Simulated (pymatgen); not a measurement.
# Reading strain from powder lines: CaCoSi₂O₆

CaCoSi₂O₆, monoclinic, space group C2/c (No. 15), with a = 9.785 Å, b = 9.100 Å, c = 5.254 Å and β = 108.5°. Kinematic patterns for Mo Kα radiation (0.7107 Å), computed for this cell and for copies with all axes scaled by +1.0 % and +2.0 %.

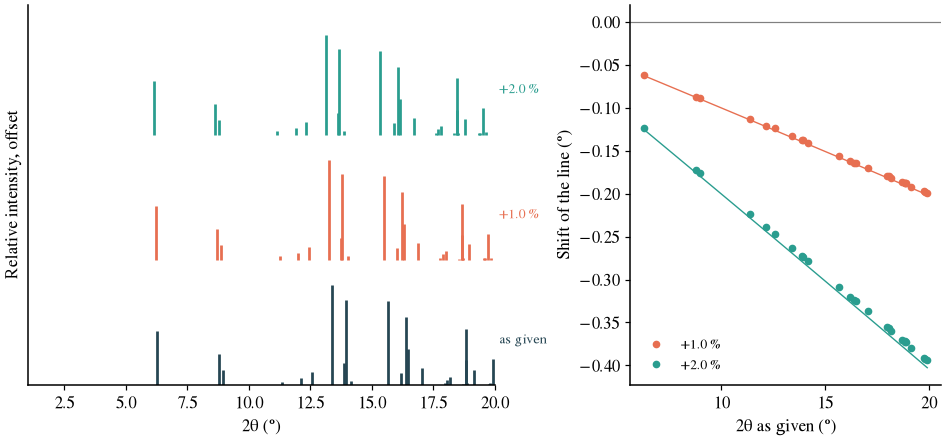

When every axis grows by 2.0 %, (110) at 6.27° moves by −0.12° and (402̄) at 19.93° by −0.39°. Differentiating Bragg's law gives Δ(2θ) = −2 tan θ · Δd/d (the curves on the right), so the same strain shifts lines at high angles most. That's why lattice constants are best taken from them.

Measured cost of the runs behind these results (pymatgen, X-ray powder pattern, CaCoSi2O6): 3 runs, 1.1 to 1.2 s each, on 1 thread of AMD EPYC 9R45 (Zen 5), shared host.
